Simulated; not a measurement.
# MnPd: magnetic order against temperature

MnPd, tetragonal, space group P4/mmm (No. 123); a = 2.877 Å and c = 3.585 Å. Classical Heisenberg spins (576 of them), simulated by Monte Carlo with exchange couplings computed with PBE.

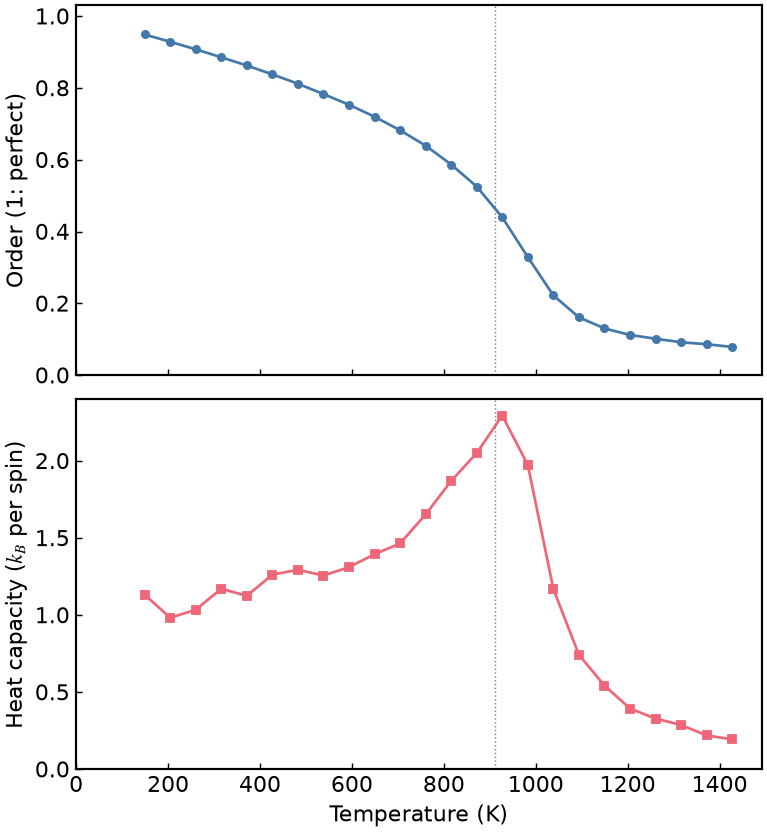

The heat capacity peaks near 912 K, where the antiferromagnetic order breaks down; the grid of temperatures makes this uncertain by some 56 K. Mean-field theory with the same couplings puts the transition at 1229 K, about 30 % higher, because it leaves out the fluctuations of neighbouring spins. Couplings and temperature belong to the order that was computed; the real material may order differently. Above the peak a little order remains because the simulated piece of crystal is finite, and the scatter of the points is statistical. Towards low temperature the heat capacity tends to one k_B per spin, not to zero: the spins are classical vectors.

Run time: 28 min on 2 threads of Intel Xeon Platinum 8488C (Sapphire Rapids), shared host (SCF, exchange couplings and bands, from a saved state, PBE, spin-polarised, MnPd, 4 atoms, k-mesh 7×14×10, cutoff 420 eV). The earlier runs whose files it reads are not counted.
